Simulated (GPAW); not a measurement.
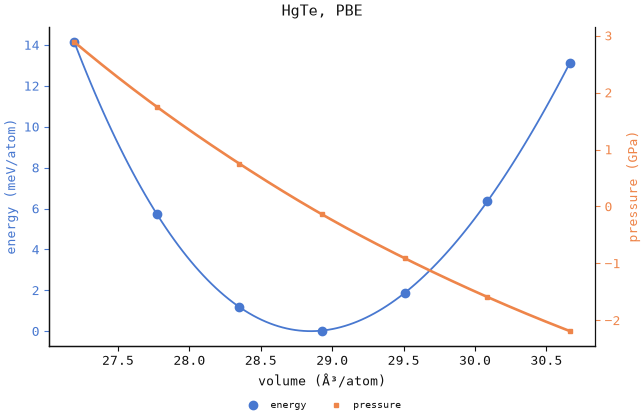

Plotted: energy and pressure against volume for HgTe, space group I-4m2 (No. 119).

Cell as given: a = 4.581 Å, b = 4.581 Å, c = 4.581 Å, α = 96.66°, β = 96.66°, γ = 140.19°; 2 atoms.

Calculation (GPAW 26.7.0): PAW DFT in plane waves, on a grid or in atomic orbitals, no spin polarisation; energies at scaled volumes of the given cell, shape and fractions fixed, counted from the fit's minimum, third-order Birch-Murnaghan fit. Level: PBE.

```json
{"setting": "k mesh", "value": "10×10×10"}
{"setting": "occupations", "value": "Fermi–Dirac"}
{"setting": "smearing width", "value": "0.05 eV"}
{"setting": "potentials", "value": "GPAW PAW data sets (gpaw data 1.2.1)"}
{"setting": "wave cutoff", "value": "600 eV"}
{"setting": "program settings", "value": "basis pw"}
```

> What equilibrium volume and bulk modulus follow from the curve?

A third-order Birch–Murnaghan fit gives V0 = 28.85 Å³/atom, B0 = 42 GPa and B′ = 5.4.

> What does the pressure do across the range?

It falls from 2.89 GPa at volume 27.19 Å³/atom to −2.19 GPa at 30.66 Å³/atom, and changes sign near 28.84 Å³/atom.

Limits of the calculation: spin-orbit coupling left out, heavy elements; shape and atomic fractions are frozen while scaling, which makes layered, chain and framework solids too stiff.

Cost: the PBE equation of state behind this (2 atoms in its input) took 6.5 min on one thread of AMD EPYC 9B14 (Zen 4). The host was shared, so the time is rough.
